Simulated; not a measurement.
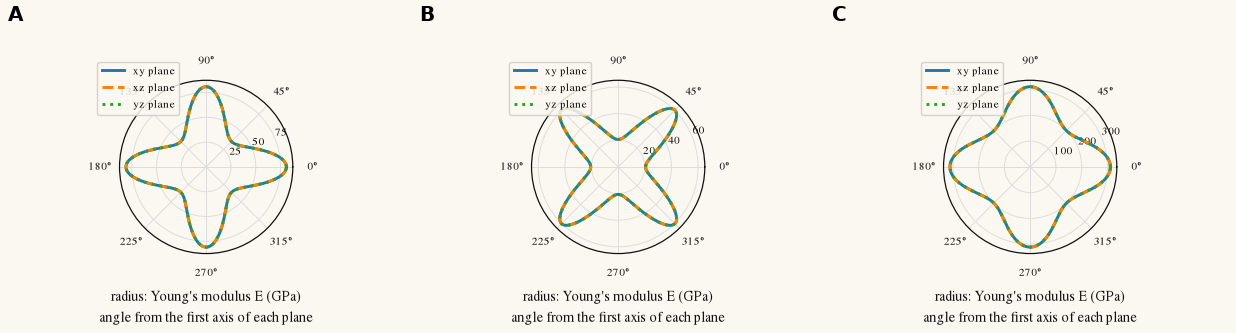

Each panel shows the Young's modulus as a function of direction in the xy, xz and yz planes for one of these solids: Be₃SbP, Pm-3m (No. 221), 14.9 Å³/atom, ions clamped; GaRh₃C, Pm-3m (No. 221), 12.7 Å³/atom, ions relaxed; LiZn₃, Fm-3m (No. 225), 13.5 Å³/atom, ions clamped.

Calculation: elastic stress-strain coefficients at zero temperature from small strains of the given cell, Voigt order xx yy zz yz xz xy, Cartesian axes of the cell vectors; plane waves with PAW datasets, Γ-centred k mesh. Level: PBEsol, no spin polarisation.

**Match the panels to the solids.**

A is Be₃SbP (E along x, y, z: 80.9, 80.9, 80.9 GPa); B is LiZn₃ (E along x, y, z: 20.6, 20.6, 20.6 GPa); C is GaRh₃C (E along x, y, z: 312, 312, 312 GPa).

For Be₃SbP, limits of the calculation: metal sensitive to the k mesh.

For GaRh₃C, limits of the calculation: metal sensitive to the k mesh.

For LiZn₃, limits of the calculation: metal sensitive to the k mesh.

Run times: 3 timed runs behind this (PBEsol elastic-constant; inputs of 4 to 5 atoms) took 71 s to 4 min of wall time each, on one thread (processor not recorded). The program was a development build.
